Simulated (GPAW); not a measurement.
# PbS (Galena): optical spectrum from first principles, part 2 of 2

Wanted: where PbS (Galena) starts to absorb, how strongly, and its refractive index. The cell comes from an older database entry, whose edges can differ from later determinations, mostly by under a per cent.

GPAW 26.7.0; DFT, PBE, plane-wave PAW (GPAW data sets), scalar-relativistic, RPA, optical limit.

So far. Step 2 (Ground state): There is a gap, 0.93 eV on this mesh (points off the mesh can give less), so no carriers' term is needed.

The database entry behind the starting cell differs from later determinations by our own check (about 0.1 % short), so it need not match the best structure at ambient conditions.

**4. Dielectric function, RPA (continued)**

Some rows of df_x.csv (energy; Re and Im without local fields; Re and Im with them):

```text
0.000000, 22.412907, 0.000000, 20.954873, 0.000000
0.555532, 15.635258, 1.571632, 14.204457, 1.540146
1.143969, 22.419343, 3.861471, 20.630544, 3.603090
1.768324, 22.266676, 8.431803, 20.289474, 7.845881
2.431988, 29.061217, 20.220774, 25.997085, 17.528417
3.138794, -8.387088, 20.820504, -8.055614, 20.260137
3.893091, -6.808183, 25.047225, -3.928943, 23.204819
4.699832, -5.048490, 5.822863, -5.027225, 5.238297
5.564682, -2.754114, 4.345101, -2.865602, 3.919699
6.494155, -1.380042, 2.744111, -1.736923, 2.394016
7.495775, -1.101910, 2.832429, -1.323579, 2.307818
8.578281, -0.892832, 3.931059, -0.430728, 2.692616
9.751884, -1.419411, 2.704269, -0.656329, 2.048079
11.028587, -0.617585, 1.941398, -0.140880, 1.186277
12.422601, -1.049735, 1.279397, -0.258843, 1.281958
13.950874, -0.599758, 0.525247, -0.417867, 0.646378
15.633783, -0.073476, 0.332496, 0.110929, 0.372470
17.496047, 0.408979, 0.287379, 0.578778, 0.319921
19.567954, 0.412246, 0.658226, 0.553578, 0.694373
```

The Im ε, E ∥ x has structure finer than the step of the table below, so its rows give means over 2 eV, whole bins alone (the curve runs from 0 to 21.9 eV). Peaks (eV: height): 0.3: 8.84, 2.8: 37.0, 3.9: 23.2.

Sum at mesh points, not converged in k; values under the direct gap are tails of Lorentzian lines. Table of Im ε, E ∥ x by photon energy; means over each step:

| photon energy (eV) | Im ε, E ∥ x |
| --- | --- |
| 2 | 14.4 |
| 4 | 12.6 |
| 6 | 3.39 |
| 8 | 2.27 |
| 10 | 1.70 |
| 12 | 1.31 |
| 14 | 0.717 |
| 16 | 0.364 |
| 18 | 0.448 |
| 20 | 0.613 |

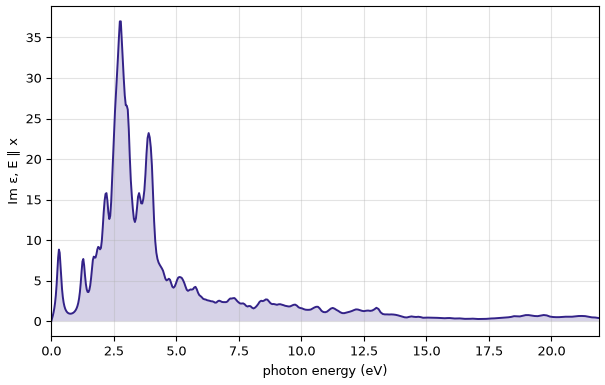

Im ε, E ∥ x, plotted against photon energy.

The reflectivity at normal incidence, E ∥ x has structure finer than the step of the table below, so its rows give means over 1 eV, whole bins alone (the curve runs from 0 to 21.9 eV). Peaks (eV: height): 3.1: 62.7, 4.2: 73.3, 5.4: 55.7, 9.9: 32.7, 10.8: 33.8, 11.6: 30.0, 13.2: 39.2.

Sum at mesh points, not converged in k. The reflectivity at normal incidence, E ∥ x by photon energy; means over each step:

| photon energy (eV) | reflectivity at normal incidence, E ∥ x (%) |
| --- | --- |
| 1 | 38.0 |
| 2 | 45.0 |
| 3 | 56.6 |
| 4 | 61.2 |
| 5 | 55.3 |
| 6 | 49.2 |
| 7 | 35.7 |
| 8 | 29.1 |
| 9 | 29.2 |
| 10 | 28.0 |
| 11 | 26.1 |
| 12 | 21.3 |
| 13 | 27.9 |
| 14 | 31.3 |
| 15 | 22.0 |
| 16 | 12.8 |
| 17 | 5.37 |
| 18 | 2.46 |
| 19 | 4.77 |
| 20 | 6.63 |
| 21 | 6.70 |

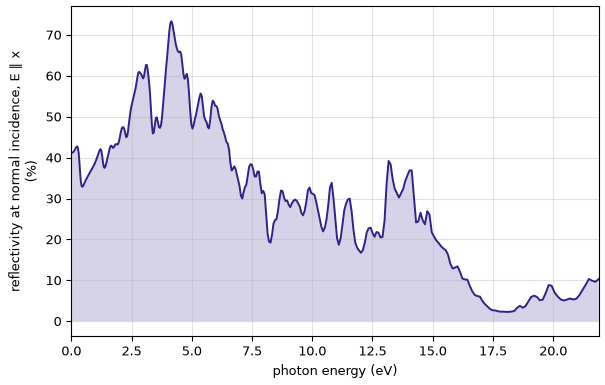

Reflectivity at normal incidence, E ∥ x, plotted against photon energy.

The loss function −Im 1/ε at q → 0, E ∥ x has structure finer than the step of the table below, so its rows give means over 2 eV, whole bins alone (the curve runs from 0 to 21.9 eV). Peaks (eV: height): 11.7: 0.969, 15.6: 2.47, 19.9: 1.34.

Sum at mesh points, not converged in k; values under the direct gap are tails of Lorentzian lines. Table of loss function −Im 1/ε at q → 0, E ∥ x by energy loss; means over each step:

| energy loss (eV) | loss function −Im 1/ε at q → 0, E ∥ x |
| --- | --- |
| 2 | 0.0188 |
| 4 | 0.0676 |
| 6 | 0.213 |
| 8 | 0.400 |
| 10 | 0.542 |
| 12 | 0.747 |
| 14 | 1.32 |
| 16 | 2.00 |
| 18 | 0.749 |
| 20 | 1.04 |

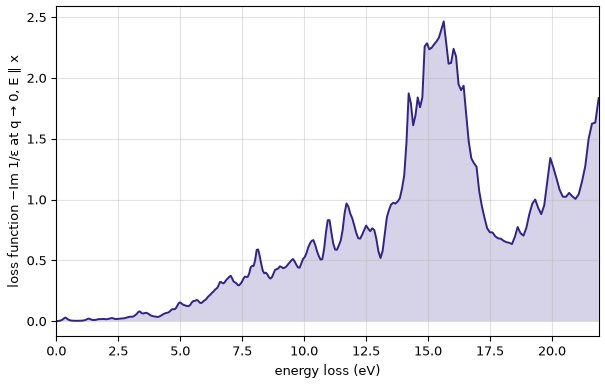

Loss function −Im 1/ε at q → 0, E ∥ x against energy loss.

The Im ε, E ∥ x has structure finer than the step of the table below, so its rows give means over 1 eV, whole bins alone (the curve runs from 0 to 21.9 eV). Peaks (eV: height): without local fields 0.3: 8.96, 2.7: 41.0, 3.8: 25.4; with local fields 0.3: 8.84, 2.8: 37.0, 3.9: 23.2.

Sum at mesh points, not converged in k; values under the direct gap are tails of Lorentzian lines. The Im ε, E ∥ x by photon energy; means over each step:

| photon energy (eV) | without local fields | with local fields |
| --- | --- | --- |
| 1 | 2.99 | 2.83 |
| 2 | 12.2 | 11.1 |
| 3 | 26.2 | 24.1 |
| 4 | 15.0 | 14.0 |
| 5 | 5.26 | 4.83 |
| 6 | 3.49 | 3.19 |
| 7 | 3.11 | 2.53 |
| 8 | 2.96 | 2.04 |
| 9 | 3.11 | 2.16 |
| 10 | 2.38 | 1.67 |
| 11 | 1.87 | 1.44 |
| 12 | 1.47 | 1.23 |
| 13 | 0.879 | 1.21 |
| 14 | 0.557 | 0.651 |
| 15 | 0.436 | 0.463 |
| 16 | 0.343 | 0.362 |
| 17 | 0.267 | 0.293 |
| 18 | 0.418 | 0.429 |
| 19 | 0.574 | 0.669 |
| 20 | 0.519 | 0.598 |
| 21 | 0.550 | 0.593 |

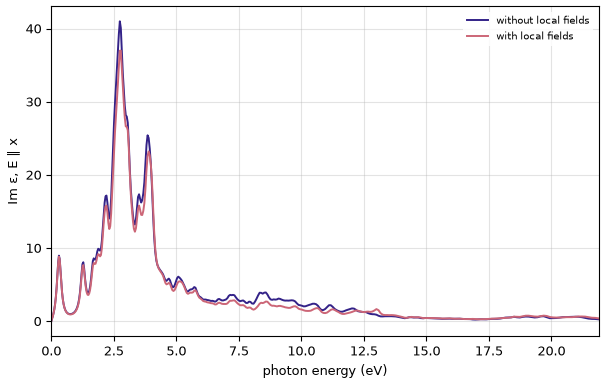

Im ε, E ∥ x, plotted against photon energy.

From ε follow the optical constants at some laser and lamp lines:

| wavelength (nm) | n | k | R (%) | 1/α |
| --- | --- | --- | --- | --- |
| 1550 | 4.06 | 0.116 | 36.6 | 1.1 µm |
| 800 | 4.53 | 0.475 | 41.2 | 134 nm |
| 633 | 4.68 | 0.952 | 43.6 | 53 nm |
| 532 | 4.78 | 1.331 | 45.7 | 32 nm |
| 450 | 4.93 | 3.752 | 60.0 | 9.5 nm |
| 405 | 3.27 | 3.963 | 61.5 | 8.1 nm |
| 248 | 1.17 | 2.058 | 47.8 | 9.6 nm |

Below the direct gap, k and the depth come from the tails of the Lorentzian lines, not from transitions.

**5. Results**

| Item | Value |
| --- | --- |
| electronic dielectric constant ε∞, mean over x, y and z (by symmetry where fewer were run) (RPA) | 21.0 |

At this level (PBE, RPA) PbS has ε∞ = 21.0 and n = 4.06 at 1550 nm. On the mesh the gap is 0.31 eV and the least direct gap 0.31 eV. Local fields change the static value along x from 22.41 to 20.95 (-7 %). Excitons and phonon-assisted transitions are missing; PBE gaps are as a rule too small, which pulls the onset down and ε∞ up, while the missing spin-orbit coupling works the other way with such heavy atoms. Spin-orbit coupling is left out although heavy atoms are present. The sum runs over mesh points 0.18 Å⁻¹ apart with no interpolation, so peaks are partly noise of the mesh; over so small a direct gap single mesh points weigh heavily, so ε∞, n and their changes from run to run can be far off.

Wall times of the underlying runs (GPAW, PBE, PbS, 2 atoms, cutoff 500 eV), all on 1 thread of Arm Neoverse V1, shared host:

| run | k-mesh | local-field cutoff | wall time |
| --- | --- | --- | --- |
| SCF | 7×7×7 | – | 9.1 s |
| states at fixed density | 10×10×10 | – | 95 s |
| dielectric function | 10×10×10 | 60 eV | 12 s |

Each time is that of one step. Some steps read the files of earlier runs, which need not all be listed here.

[Machine, clock and banner lines and Python warnings are left out of the logs.]

[Logs are printed without paths, hosts, clocks, repeated set-up lines and the standing remarks that a program may print on its own settings, such as how far it seeks lower states.]

[Hosts, paths, dates, database ids (printed as entryN), source tags and the programs' standing remarks are cut or masked in the printed files.]
